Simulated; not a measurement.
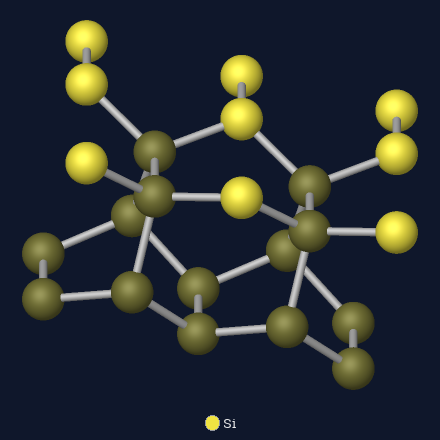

The system is CO on a Si(100) slab cut from the P6_3/mmc phase, its upper half relaxed before the scan (16 atoms of substrate and one adsorbate in a 2 × 1 cell); the picture shows it without the atoms that are moved over the map. 
- CO (O end down) is moved over the surface cell at a fixed height above a rigid substrate; the origin of the map has the adsorbate above Si13; the height is held at 3.70 Å.
- Places are given modulo a cell vector. The map is drawn in real space over the plane of the surface.
- The scan uses a 4 × 4 grid; 12 points were computed and 4 follow by symmetry.
- Places are given in fractions of the 1 × 1 surface cell.
- Energies are in meV, from the lowest grid point.
- At a fixed height the lowest place need not be the adsorption site.
- Theory: DFT PBE+D3(BJ), scalar-relativistic, plane waves, PAW. Settings: cutoff 420 eV, k-mesh 4×4×1, gaussian smearing 0.05 eV, no spin polarisation.

Range: position of O17 along the first surface vector from 0.00 to 0.75; position of O17 along the second surface vector from 0.00 to 0.75.

> What will the energy surface look like?

The lowest grid point is at (2/4, 1/4) of the cell vectors. The highest grid point, (0/4, 3/4) of the cell vectors, lies 16.4 meV above the lowest.

| second ↓, first → | 0/4 | 1/4 | 2/4 | 3/4 |
| --- | --- | --- | --- | --- |
| 3/4 | 16.4 | 8.2 | 0.6 | 8.2 |
| 2/4 | 6.1 | 3.2 | 0.3 | 3.2 |
| 1/4 | 2.6 | 1.3 | 0.0 | 1.3 |
| 0/4 | 12.9 | 6.5 | 0.5 | 6.5 |

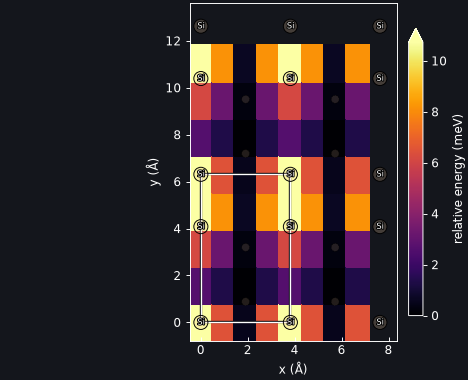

In the figure: one coloured cell a grid point, labelled circles for the atoms of the top layer and small ones for the second layer, the outline of one cell of the 2 × 2 shown, one colour for all values above the top of the scale.

The whole map (12 points run) took 12 min on 1 thread of Arm Neoverse V2 (shared host).

PAW datasets: the set soft_1.
